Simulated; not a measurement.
# VS2 monolayer: the Hubbard U worked by hand

What arithmetic lies between the response of the shell of VS2 monolayer and its U?

Main program and level: unnamed code; PBE, U by linear response; plane waves, U on orthogonalised atomic orbitals unless named otherwise, collinear spin, no spin–orbit coupling.

In doubt: warnings of the run leave room for a lower electronic state, so energies may not be the lowest and differences between runs may mislead.

## (1) Starting point

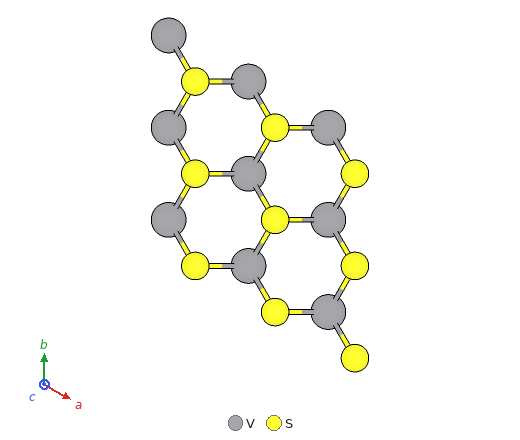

The cell as given, from above (vanadium grey, sulfur yellow). 3×3×1 cells are drawn.

The cell holds 3 atoms: 1 V and 2 S. Cell: a = 3.188 Å, b = 3.188 Å, c = 17.962 Å, α = 90.0°, β = 90.0°, γ = 120.0°. It derives from VS2. one layer cut from the bulk crystal, unrelaxed, 15 A of vacuum. Vacuum lies along c.

The cell comes from a database of computed structures, and need not be the one that the compound takes in experiment.

## (2) The response run

The input, input.yaml:

```yaml
crystal:
  lattice:
    - [3.187817786, 0.0, 0.0]
    - [-1.593908893, 2.760731185, 0.0]
    - [0.0, 0.0, 17.961665]
  atoms:
    - { symbol: V, position: [0.333333, 0.666667, 0.5], spin: 1.3 }
    - { symbol: S, position: [0.666666333, 0.333333667, 0.582444] }
    - { symbol: S, position: [0.666666333, 0.333333667, 0.417556] }
magnetization:
  spin_polarized: true
kpoints:
  mp_grid: { grid: [6, 6, 1] }
hamiltonian:
  xc: pbe
  hubbard:
    sites: [{ species: V, l: d, u_eff: linear-response }]
    projectors: ortho-atomic
    lr: { qmesh: [2, 2, 1] }
scf:
  occupations: { method: fermi_dirac, width: 0.05 }
output:
  eigenvalues: true
```

Command:

```console
> dft run input.yaml --threads 4 --pin off --max-ram 8192MiB --backend cpu --events-out ev --progress --plain --runs-dir out
```

Numbers of over 12 decimals in the logs are rounded to 6 here.

Log:

```text
Engine: dft, aarch64-unknown-linux-gnu
Pseudopotentials: kind: paw
Pseudopotential: V, paw, valence charge 13, recommended cutoff 420 eV (normal), V.paw
Pseudopotential: S, paw, valence charge 6, recommended cutoff 420 eV (normal), S.paw
Functional definition: PBE
  parameter kappa = 0.804
  parameter beta = 0.066725
  exchange = pbe_x(kappa = kappa, mu = beta*pi^2/3)
[...]
k-point 0 ↑: bands = [... 9 lower, -2.7537, -2.5679, -2.5679, -2.4823, 1.2598, 1.2598, 1.5283, 1.5283, ... 1 higher]
  k-point 1 ↑: bands = [... 9 lower, -3.1065, -2.9794, -2.8886, -1.9870, 0.5675, 0.7061, 1.0273, 1.5586, ... 1 higher]
  k-point 2 ↑: bands = [... 9 lower, -3.6218, -3.2206, -2.5530, -2.3841, -0.3052, 0.2226, 1.2439, 1.9328, ... 1 higher]
  k-point 6 ↓: bands = [... 9 lower, -4.3227, -4.1927, -2.3455, 0.6506, 2.1042, 2.6067, 3.1292, 3.2078, ... 1 higher]
Occupation matrices written to <dir>
[key lines of the parts left out:]
SCF converged after 108 iterations
Magnetization: 1.0015 μB (13.0008 up, 11.9992 down)
Free energy (F): -4713.938486 eV
Fermi energy:    -1.501837 eV
```

It took 59 s on 4 threads of Arm Neoverse V1, shared host; peak memory 0.53 GiB.

The cell holds one V shell, so at each wavevector the bare response χ₀ and the screened one χ are single numbers (electrons per eV of shift):

| q (fractions) | weight | χ₀ | χ |
| --- | --- | --- | --- |
| 0 0 0 | 0.25 | -0.6782 | -0.1551 |
| 0 -0.5 0 | 0.75 | -1.255 | -0.169 |

## (3) U from the wavevectors

In the supercell that the mesh stands for, the matrices χ₀ and χ are diagonal in q. The on-site element of χ₀⁻¹ − χ⁻¹ is then the weighted mean of 1/χ₀(q) − 1/χ(q):

| q | 1/χ₀ | 1/χ | difference (eV) | × weight |
| --- | --- | --- | --- | --- |
| 0 0 0 | -1.474 | -6.447 | 4.973 | 1.243 |
| 0 -0.5 0 | -0.797 | -5.917 | 5.120 | 3.840 |

The sum is U = 5.08 eV.

## (4) A self-consistent U

Edit input.yaml of step 2 so:

```diff
@@ -16,5 +16,5 @@
   hubbard:
-    sites: [{ species: V, l: d, u_eff: linear-response }]
+    sites: [{ species: V, l: d, u_eff: self-consistent }]
     projectors: ortho-atomic
-    lr: { qmesh: [2, 2, 1] }
+    lr: { qmesh: [2, 2, 1], max_cycles: 10 }
 scf:
```

Log:

```text
[...]
LR-U cycle 1: input U_eff = [0.000] eV
Crystal: 3 atoms, lattice volume = 158.075 Å³
Basis set: ecut = 420 eV, 3097 PW (Γ)
Bands: 18, of which v1, the nominal top of the filled ones, is band 13 counted from 1 (12 counted from 0)
Symmetry: 12 space group operations
[...]
k-points: 7 of 36 (time reversal used)
[...]
k-point 1 ↑: bands = [... 9 lower, -3.1209, -2.9520, -2.8279, -1.9897, 0.5608, 0.7280, 1.0174, 1.5723, ... 1 higher]
  k-point 2 ↑: bands = [... 9 lower, -3.5978, -3.1684, -2.5626, -2.3810, -0.3019, 0.2098, 1.2683, 1.9504, ... 1 higher]
  k-point 6 ↓: bands = [... 9 lower, -4.3243, -4.1898, -2.3544, 0.6047, 2.0715, 2.5681, 3.0495, 3.1746, ... 1 higher]
Occupation matrices written to <dir>
[key lines of the parts left out:]
Converged-ψ floor refinement (derivative, response, wavefunction or occupation consumer): ⟨swp⟩=2.0  Hψ=428  notcnv=0
SCF converged after 108 iterations
Magnetization: 1.0015 μB (13.0008 up, 11.9992 down)
Free energy (F): -4714.096633 eV
Fermi energy:    -1.519783 eV
```

Elapsed: 81 s, on 4 threads; peak memory 0.56 GiB; 5 min of CPU time.

This run (PBE, q-mesh 2×2×1, self-consistent) fed each U back as the input of the next response:

| cycle | U in (eV) | U out (eV) |
| --- | --- | --- |
| 1 | 0 | 5.119 |
| 2 | 5.119 | 4.932 |
| 3 | 4.932 | 4.947 |
| last | ? | ? |

Take U out as linear in U in through cycles 2 and 3: the slope is (4.947 − 4.932) / (4.932 − 5.119) = -0.0802, and the fixed point U = (4.932 − (-0.0802) × 5.119) / (1 − (-0.0802)) = 4.95 eV.

## (5) What came out

* U by hand: 5.08 eV
* the program's plain matrix element: 5.08 eV
* the U that it reports: 5.12 eV
* fixed point from cycles 2 and 3: 4.95 eV
* U after 4 cycles: 4.95 eV

In words: The hand sum gives 5.08 eV against the program's plain element of 5.08 eV; it reports 5.12 eV, after a correction for the finite mesh. The point q = 0 alone, where all images are shifted together, would give 4.97 eV. Inverting the averaged responses instead, 1/⟨χ₀⟩ − 1/⟨χ⟩ = 5.14 eV, leaves out how a shift on one site moves its neighbours. The line through two cycles predicts 4.95 eV; the run ended at 4.95 eV after 4 cycles. A slope between −1 and 0 makes the cycles close in from both sides. U belongs to the state on which the response was measured and to the projectors (ortho-atomic); the state printed in the log is the closing SCF at the computed U.

2 further runs of the session are left out of this account and of its counts and ranges: runs hit by known faults of a program or its files, repeats, responses too ill-conditioned to give a U, cells squeezed past sense, harmless faults, or fits whose shells could not be counted again from the structure.

[Logs and program files are shortened in this print: banners, set-up blocks, solver, clock and traceback lines can be left out without a mark of their own.]

[Logs are printed without paths, hosts, clocks, repeated set-up lines and the standing remarks that a program may print on its own settings, such as how far it seeks lower states.]

[Hosts, paths, dates, database ids (printed as entryN), source tags and the programs' standing remarks are cut or masked in the printed files.]

[Where a cell is said to come from a database of computed structures, the database is the Materials Project.]
